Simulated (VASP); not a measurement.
# YPb₃: crystal structure

YPb₃ (space group Pm3̄m, No. 221), a = 4.896 Å. This is the relaxed structure, by PBE in VASP.

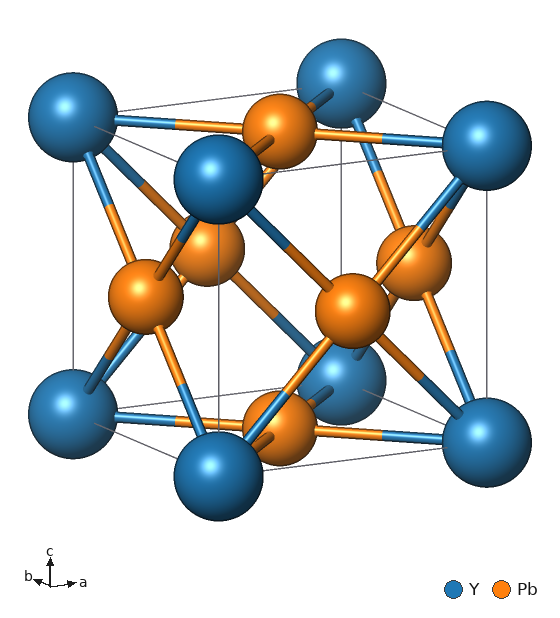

Thin lines mark the conventional cell.

Around each Y lie twelve Pb, at the corners of a regular cuboctahedron, 3.46 Å away. Around each Pb lie four Y, in a flat square, 3.46 Å away.

With 1 formula unit in a cell of 117.4 Å³ the density is 10.05 g/cm³.

The run (VASP, cell relaxation, PBE, YPb3, 4 atoms, k-mesh 5×5×5, cutoff 520 eV) took 66 s on 2 MPI ranks of Intel Xeon Platinum 8375C at 2.90GHz (Ice Lake), shared host.
